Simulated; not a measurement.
ICl$_{2}$ (charge −1): single-point calculation

- system: ICl$_{2}$, charge −1
- method: RKS B3LYP5/STO-3G

The geometry comes from this level: r2SCAN-D4/def2-TZVPD. Figures and captions count atoms from 1; the log counts them from 0 in places.

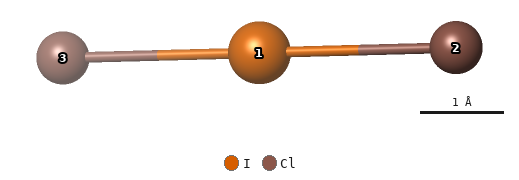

**Figure 1.** The structure as given in the input (ball-and-stick view, seen at a tilt; atoms are numbered from 1 in the order of the input). Bond lengths as drawn: Cl–I 2.58 Å.

Key numbers:

- outcome: converged
- total energy: −211238.4905 eV
- SCF solution under orbital rotations: stable
- largest force (length of the vector): 0.649 eV/Å
- hardware: 2 threads of Arm Neoverse V2, 23 GiB of memory available, shared host
- wall time: 0.6 s (CPU time 1 s)
- peak memory: 0.13 GiB

The input:
```yaml
crystal:
  periodic: [false, false, false]
  atoms:
    - {symbol: I, position_ang: [0.000056, 0.000032, -0.000121]}
    - {symbol: Cl, position_ang: [-0.018726, -0.023697, 2.581633]}
    - {symbol: Cl, position_ang: [0.018670, 0.023664, -2.581512]}
basis:
  gaussian: {orbitals: STO-3G}
total_charge: -1
hamiltonian: {xc: {name: B3LYP5}}
scf: {omitted_lower_state_checks: [starts]}
output: {forces: true}
```

Run as:
```bash
dft run in.yaml --threads 2 --pin off --events-out ev --progress --plain --max-ram 4352MiB
```

Log:
```
Functional definition: B3LYP5
  name "B3LYP5"
  cite "Stephens, Devlin, Chabalowski & Frisch, J. Phys. Chem. 98, 11623 (1994) doi:10.1021/j100096a001"
  cite "Becke, Phys. Rev. A 38, 3098 (1988) doi:10.1103/PhysRevA.38.3098"
  cite "Lee, Yang & Parr, Phys. Rev. B 37, 785 (1988) doi:10.1103/PhysRevB.37.785"
  cite "Vosko, Wilk & Nusair, Can. J. Phys. 58, 1200 (1980) doi:10.1139/p80-159"
  parameter a0 = 0.2
  parameter ax = 0.72
  parameter ac = 0.81
  exchange = (1 - a0 - ax)*slater_x + ax*b88_x + a0*exact_x
  correlation = (1 - ac)*vwn5_c + ac*lyp_c
these checks for a lower state are left out or cut short: starts
469 factors; integrals over basis functions are off by at most 1.5e-5 eV
mean field evaluation 1: about -211237.9436 eV, gradient 7.6e0 eV
mean field evaluation 2: about -211238.3233 eV, gradient 4.3e0 eV
mean field evaluation 4: about -211238.4812 eV, gradient 2.1e-2 eV
mean field evaluation 8: about -211238.4903 eV, gradient 9.6e-6 eV
mean field -211238.49032846 eV, -7762.8713369794 hartree, gradient 1.7e-5 eV, S^2 0.000000; 0 other end points of the search recorded, 0 dependent functions left out
the calculation of the forces begins
reference -211238.49047866 eV, -7762.8713424994 hartree; 44, 44 occupied and 1, 1 virtual orbitals, 469 factors
Total energy: -211238.49047866 eV, -7762.8713424994 hartree
Atom 0 at     0.000056     0.000032    -0.000121 Å, force    -0.000189    -0.000124     0.003367 eV/Å
Atom 1 at    -0.018726    -0.023697     2.581633 Å, force    -0.004592    -0.005873     0.645352 eV/Å
Atom 2 at     0.018670     0.023664    -2.581512 Å, force     0.004781     0.005997    -0.648719 eV/Å
Dipole moment:     0.000068     0.000041    -0.000516 e Å
Checks for a lower state left out: starts
```

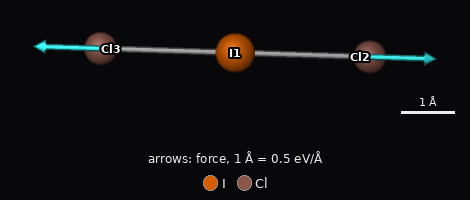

**Figure 2.** Forces on the atoms as teal arrows (ball-and-stick view, seen at a tilt; atoms are numbered from 1 in the order of the input); the smallest are left out. The largest act on Cl2, Cl3 (0.65 eV/Å). The geometry is not a stationary point of this energy.

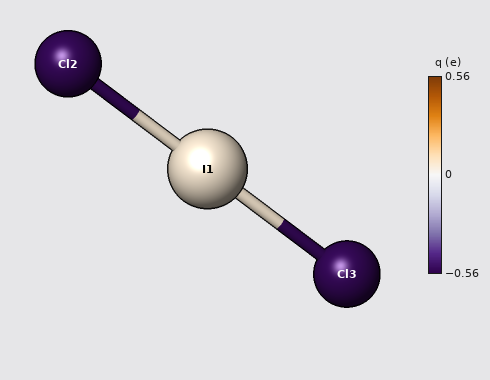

**Figure 3.** Mulliken charges, as the colour of each atom (ball-and-stick view, seen at an oblique angle; atoms are numbered from 1 in the order of the input). By element: I +0.06 and Cl −0.53 e.
